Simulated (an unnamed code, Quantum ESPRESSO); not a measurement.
# NaH (Fm-3m): third-order response

Wanted: vibrational spectra of NaH (Fm-3m) from linear and non-linear response.

Main program and level: Quantum ESPRESSO 8.0 development, patched; DFT LDA, scalar-relativistic, plane waves, PseudoDojo norm-conserving pseudopotentials.

## Step 1: The starting structure

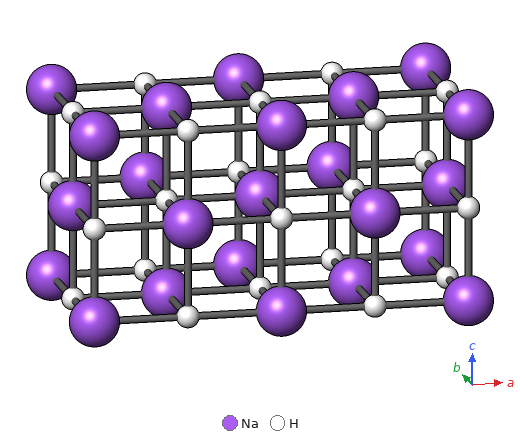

Start, viewed slightly off an axis; sodium purple, hydrogen white. 2×1×1 cells are drawn. This picture shows the conventional cell, with its axes. Some periodic images of atoms are drawn too.

## Step 2: A probe with smearing

A cheap run with smearing and empty bands tells whether the crystal has a gap, which decides between fixed occupations and smearing later on.

probe.in

```
 &control
    calculation='scf',
    prefix='x',
    outdir='./tmp',
    pseudo_dir='./pseudo',
    tprnfor=.true.,
    tstress=.true.,
    verbosity='high',
 /
 &system
    ibrav=2,
    celldm(1)=9.22186349,
    nat=2,
    ntyp=2,
    ecutwfc=88.0,
    occupations='smearing',
    smearing='gaussian',
    degauss=0.01,
 /
 &electrons
    conv_thr=1.0d-07,
    mixing_beta=0.7,
    electron_maxstep=100,
 /
ATOMIC_SPECIES
 Na     22.9898  Na.upf
 H       1.0080  H.upf
ATOMIC_POSITIONS crystal
 Na     0.000000000   0.000000000   0.000000000
 H      0.500000000   0.500000000   0.500000000
K_POINTS automatic
 6 6 6 0 0 0
```

On the command line:

```bash
$ OMP_NUM_THREADS=1 mpirun -n 2 pw.x -nk 2 -in probe.in > probe.out
```

Output:

```text
[banners, grids, parts of the stress and lines that vanish by symmetry left out]
Program PWSCF v.8.0dev
     bravais-lattice index     =            2
     lattice parameter (alat)  =       9.2219  a.u.
[...]
kinetic-energy cutoff     =      88.0000  Ry
     charge density cutoff     =     352.0000  Ry
     scf convergence threshold =      1.0E-07
[...]
Exchange-correlation= SLA-PW-NOGX-NOGC
                           (   1   4   0   0   0   0   0)
[...]
48 Sym. Ops., with inversion, found
[...]
(     0          1          0      )
                  (     0          0          1      )
[...]
(  0.0000000  1.0000000  0.0000000 )
                  (  0.0000000  0.0000000  1.0000000 )
[...]
(     1          0         -1      )
                  (     0          0         -1      )
[...]
(  0.0000000 -1.0000000  0.0000000 )
[...]
(     0          1         -1      )
                  (     0          1          0      )
[...]
( -1.0000000  0.0000000  0.0000000 )
                  (  0.0000000  1.0000000  0.0000000 )
[...]
number of k points=    16  Gaussian smearing, width (Ry)=  0.0100
[...]
End of self-consistent calculation
[...]
the Fermi energy is     2.7798 ev
!    total energy              =     -92.40811884 Ry
[...]
convergence has been achieved in   5 iterations
[...]
atom    1 type  1   force =    -0.00000000   -0.00000000    0.00000000
     atom    2 type  2   force =     0.00000000    0.00000000    0.00000000
[...]
Total force =     0.000000     Total SCF correction =     0.000000
[...]
total   stress  (Ry/bohr**3)                   (kbar)     P=      -26.22
[...]
XML data file, charge density, pseudopotentials, collected wavefunctions

   JOB DONE.
```

Elapsed: 2.7 s, on 2 MPI ranks of Intel Xeon Platinum 8488C (Sapphire Rapids), shared host.

This step gave:

```yaml
volume_per_atom: 14.53 Å³
pressure: -2.622 GPa
gap_on_the_k_mesh: 3.415 eV
```

A gap of 3.4 eV opens on this mesh, so the crystal is taken as an insulator; the start stands at -2.6 GPa.

## Step 3: Relaxing the cell and atoms

The relaxation runs at a cutoff a fifth above that of the response, since stress converges more slowly with the basis than frequencies do. Forces and stress are brought to rest with tight thresholds.

relax.in

```
 &control
    calculation='vc-relax',
    prefix='x',
    outdir='./tmp',
    pseudo_dir='./pseudo',
    tprnfor=.true.,
    tstress=.true.,
    forc_conv_thr=2.0d-05,
    etot_conv_thr=1.0d-07,
    nstep=40,
 /
 &system
    ibrav=2,
    celldm(1)=9.22186349,
    nat=2,
    ntyp=2,
    ecutwfc=106,
    occupations='fixed',
    nbnd=7,
 /
 &electrons
    conv_thr=1.0d-11,
    mixing_beta=0.7,
    electron_maxstep=100,
 /
 &ions
 /
 &cell
    press_conv_thr=0.2,
 /
ATOMIC_SPECIES
 Na     22.9898  Na.upf
 H       1.0080  H.upf
ATOMIC_POSITIONS crystal
 Na     0.000000000   0.000000000   0.000000000
 H      0.500000000   0.500000000   0.500000000
K_POINTS automatic
 8 8 8 0 0 0
```

On the command line:

```bash
$ OMP_NUM_THREADS=1 mpirun -n 2 pw.x -nk 2 -in relax.in > relax.out
```

Output:

```text
[banners, grids, parts of the stress and lines that vanish by symmetry left out]
[banner, memory and clock lines left out]
Program PWSCF v.8.0dev

[...]
kinetic-energy cutoff     =     106.0000  Ry
     charge density cutoff     =     424.0000  Ry
     scf convergence threshold =      1.0E-11
[...]
energy convergence thresh.=      1.0E-07
     force convergence thresh. =      2.0E-05
     press convergence thresh. =      2.0E-01
     Exchange-correlation= SLA-PW-NOGX-NOGC
                           (   1   4   0   0   0   0   0)
[...]
48 Sym. Ops., with inversion, found
[...]
number of k points=    29
[...]
End of self-consistent calculation
[...]
highest occupied, lowest unoccupied level (ev):     0.4939    3.8617
!    total energy              =     -92.40814496 Ry
[...]
convergence has been achieved in   8 iterations
[...]
atom    1 type  1   force =     0.00000000   -0.00000000   -0.00000000
     atom    2 type  2   force =     0.00000000    0.00000000   -0.00000000
     Total force =     0.000000     Total SCF correction =     0.000000
[...]
total   stress  (Ry/bohr**3)                   (kbar)     P=      -26.01
[...]
number of bfgs steps    =   0
[...]
CELL_PARAMETERS (alat=  9.22186349)
[...]
ATOMIC_POSITIONS (crystal)
Na              -0.0000000000       -0.0000000000        0.0000000000
H                0.5000000000        0.5000000000        0.5000000000
[...]
New effective cutoffs (rho, wfc):  427.13  106.93
[...]
End of self-consistent calculation
[...]
highest occupied, lowest unoccupied level (ev):     0.5588    3.9466
!    total energy              =     -92.40858240 Ry
[...]
convergence has been achieved in   4 iterations
[...]
atom    1 type  1   force =     0.00000000    0.00000000    0.00000000
     atom    2 type  2   force =     0.00000000    0.00000000   -0.00000000
     Total force =     0.000000     Total SCF correction =     0.000000
[...]
total   stress  (Ry/bohr**3)                   (kbar)     P=      -23.68
[...]
number of bfgs steps    =   1
[...]
WARNING: bfgs curvature condition failed, Theta= 0.886
[...]
CELL_PARAMETERS (alat=  9.22186349)
[...]
ATOMIC_POSITIONS (crystal)
Na              -0.0000000000       -0.0000000000        0.0000000000
H                0.5000000000        0.5000000000        0.5000000000
[...]
New effective cutoffs (rho, wfc):  432.88  108.37
[...]
End of self-consistent calculation
[...]
highest occupied, lowest unoccupied level (ev):     0.6586    4.0767
!    total energy              =     -92.40915229 Ry
[...]
convergence has been achieved in   6 iterations
[...]
atom    1 type  1   force =    -0.00000000    0.00000000    0.00000000
     atom    2 type  2   force =     0.00000000    0.00000000   -0.00000000
     Total force =     0.000000     Total SCF correction =     0.000000
[...]
total   stress  (Ry/bohr**3)                   (kbar)     P=      -19.92
[...]
number of bfgs steps    =   2
[...]
CELL_PARAMETERS (alat=  9.22186349)
[...]
ATOMIC_POSITIONS (crystal)
[...]
New effective cutoffs (rho, wfc):  441.72  110.58
[...]
End of self-consistent calculation
[...]
atom    2 type  2   force =     0.00000000    0.00000000    0.00000000
     Total force =     0.000000     Total SCF correction =     0.000000
[...]
total   stress  (Ry/bohr**3)                   (kbar)     P=      -13.60
[...]
number of bfgs steps    =   3
[...]
CELL_PARAMETERS (alat=  9.22186349)
[...]
ATOMIC_POSITIONS (crystal)
[...]
New effective cutoffs (rho, wfc):  455.49  114.03
[...]
End of self-consistent calculation
[...]
highest occupied, lowest unoccupied level (ev):     1.0603    4.5971
!    total energy              =     -92.41026345 Ry
[...]
convergence has been achieved in   6 iterations
[...]
atom    1 type  1   force =     0.00000000    0.00000000    0.00000000
     atom    2 type  2   force =     0.00000000    0.00000000    0.00000000
     Total force =     0.000000     Total SCF correction =     0.000000
[...]
total   stress  (Ry/bohr**3)                   (kbar)     P=       -2.42
[...]
number of bfgs steps    =   4
[...]
CELL_PARAMETERS (alat=  9.22186349)
[...]
ATOMIC_POSITIONS (crystal)
[...]
New effective cutoffs (rho, wfc):  458.45  114.77
[...]
End of self-consistent calculation
[...]
highest occupied, lowest unoccupied level (ev):     1.1138    4.6660
!    total energy              =     -92.41027634 Ry
[...]
convergence has been achieved in   5 iterations
[...]
atom    1 type  1   force =     0.00000000    0.00000000    0.00000000
     atom    2 type  2   force =     0.00000000    0.00000000   -0.00000000
     Total force =     0.000000     Total SCF correction =     0.000000
[...]
total   stress  (Ry/bohr**3)                   (kbar)     P=        0.20
[...]
number of bfgs steps    =   5
[...]
CELL_PARAMETERS (alat=  9.22186349)
[...]
ATOMIC_POSITIONS (crystal)
[...]
New effective cutoffs (rho, wfc):  458.22  114.71
[...]
End of self-consistent calculation
[...]
highest occupied, lowest unoccupied level (ev):     1.1097    4.6607
!    total energy              =     -92.41027643 Ry
[...]
convergence has been achieved in   4 iterations
[...]
atom    1 type  1   force =    -0.00000000   -0.00000000    0.00000000
     atom    2 type  2   force =     0.00000000    0.00000000   -0.00000000
     Total force =     0.000000     Total SCF correction =     0.000000
[...]
total   stress  (Ry/bohr**3)                   (kbar)     P=       -0.00
[...]
bfgs converged in   7 scf cycles and   6 bfgs steps
[...]
End of BFGS Geometry Optimization
     Final enthalpy           =     -92.4102764274 Ry
     File ./tmp/x.bfgs deleted, as requested
[...]
CELL_PARAMETERS (alat=  9.22186349)
[...]
ATOMIC_POSITIONS (crystal)
Na               0.0000000000        0.0000000000       -0.0000000000
H                0.5000000000        0.5000000000        0.5000000000
[...]
Final scf calculation at the relaxed structure.
[...]
kinetic-energy cutoff     =     106.0000  Ry
     charge density cutoff     =     424.0000  Ry
     scf convergence threshold =      1.0E-13
[...]
press convergence thresh. =      2.0E-01
     Exchange-correlation= SLA-PW-NOGX-NOGC
                           (   1   4   0   0   0   0   0)
[...]
48 Sym. Ops., with inversion, found
[...]
number of k points=    29
[...]
End of self-consistent calculation
[...]
highest occupied, lowest unoccupied level (ev):     1.1098    4.6607
!    total energy              =     -92.41027028 Ry
[...]
convergence has been achieved in   9 iterations
[...]
atom    1 type  1   force =     0.00000000    0.00000000    0.00000000
     atom    2 type  2   force =    -0.00000000   -0.00000000   -0.00000000
     Total force =     0.000000     Total SCF correction =     0.000000
[...]
total   stress  (Ry/bohr**3)                   (kbar)     P=        0.02
[...]
XML data file, charge density, pseudopotentials, collected wavefunctions
```

Wall time 25 s (2 MPI ranks); 49 s of CPU time.

The steps of the relaxation:

| step | energy less that of the first step (eV) | largest force (eV/Å) | pressure (GPa) | volume (Å³) |
| --- | --- | --- | --- | --- |
| 1 | 0.0000 | 0.0000 | -2.60 | 29.05 |
| 2 | -0.0060 | 0.0000 | -2.37 | 28.67 |
| 3 | -0.0137 | 0.0000 | -1.99 | 28.10 |
| 4 | -0.0225 | 0.0000 | -1.36 | 27.26 |
| 5 | -0.0288 | 0.0000 | -0.24 | 26.03 |
| 6 | -0.0290 | 0.0000 | 0.02 | 25.78 |
| 7 | -0.0290 | 0.0000 | 0.00 | 25.80 |
| 8 | -0.0289 | 0.0000 | 0.00 | 25.80 |

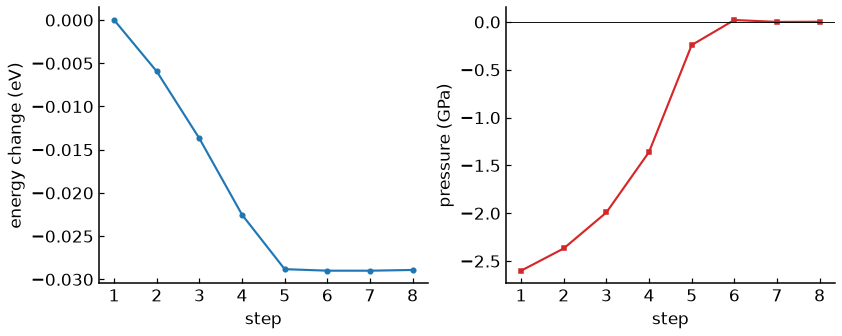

Energy and pressure along the relaxation.

| conventional cell, symmetrised | before | after | change |
| --- | --- | --- | --- |
| a (Å) | 4.880 | 4.691 | -3.9 % |
| b (Å) | 4.880 | 4.691 | -3.9 % |
| c (Å) | 4.880 | 4.691 | -3.9 % |
| volume (Å³/atom) | 14.53 | 12.90 | -11.2 % |

The relaxed structure:

```xyz
2
Lattice="-2.3454 0.0000 2.3454 0.0000 2.3454 2.3454 -2.3454 2.3454 0.0000" Properties=species:S:1:pos:R:3 pbc="T T T"
Na    0.0000    0.0000    0.0000
H    -2.3454    2.3454    2.3454
```

The last row of the table of steps is pw.x's closing run on a basis chosen anew for the final cell, so its energy can jump.

Read from the output:

| Item | Value |
| --- | --- |
| volume per atom | 12.90 Å³ |
| pressure | 0.002 GPa |
| gap on the k-mesh | 3.551 eV |

The volume changes by -11.2 % from the cell with which this run began.

## Step 4: Ground state

The response is built on this ground state, so it is converged far tighter than an energy would need. With a gap, occupations are fixed, which also allows the response to an electric field.

scf.in

```
 &control
    calculation='scf',
    prefix='x',
    outdir='./tmp',
    pseudo_dir='./pseudo',
    tprnfor=.true.,
    tstress=.true.,
 /
 &system
    ibrav=2,
    celldm(1)=8.86419958,
    nat=2,
    ntyp=2,
    ecutwfc=88.0,
    occupations='fixed',
    nbnd=7,
 /
 &electrons
    conv_thr=1.0d-12,
    mixing_beta=0.7,
    electron_maxstep=100,
 /
ATOMIC_SPECIES
 Na     22.9898  Na.upf
 H       1.0080  H.upf
ATOMIC_POSITIONS crystal
 Na     0.000000000   0.000000000   0.000000000
 H      0.500000000   0.500000000   0.500000000
K_POINTS automatic
 8 8 8 0 0 0
```

On the command line:

```bash
$ OMP_NUM_THREADS=1 mpirun -n 2 pw.x -nk 2 -in scf.in > scf.out
```

Output:

```text
[banners, grids, parts of the stress and lines that vanish by symmetry left out]
[banner, memory and clock lines left out]
Program PWSCF v.8.0dev

[...]
kinetic-energy cutoff     =      88.0000  Ry
     charge density cutoff     =     352.0000  Ry
     scf convergence threshold =      1.0E-12
[...]
Exchange-correlation= SLA-PW-NOGX-NOGC
                           (   1   4   0   0   0   0   0)
[...]
48 Sym. Ops., with inversion, found
[...]
number of k points=    29
[...]
End of self-consistent calculation
[...]
highest occupied, lowest unoccupied level (ev):     1.1098    4.6608
!    total energy              =     -92.41024231 Ry
[...]
convergence has been achieved in   9 iterations
[...]
atom    1 type  1   force =     0.00000000    0.00000000    0.00000000
     atom    2 type  2   force =     0.00000000    0.00000000    0.00000000
     Total force =     0.000000     Total SCF correction =     0.000000
[...]
total   stress  (Ry/bohr**3)                   (kbar)     P=        0.03
[...]
XML data file, charge density, pseudopotentials, collected wavefunctions
```

The job ended after 4.3 s (2 MPI ranks; 8.2 s of CPU time).

Read from the output:

```
pressure : 0.003000 GPa
```

The cell stands at 0.0030 GPa, close enough for phonons.

[end of part 1 of 3]

[Host names and launcher messages were left out of these logs when they were recorded.]

[Logs are printed without paths, hosts, clocks, repeated set-up lines and the standing remarks that a program may print on its own settings, such as how far it seeks lower states.]

[Hosts, paths, dates, database ids (printed as entryN), source tags and the programs' standing remarks are cut or masked in the printed files.]
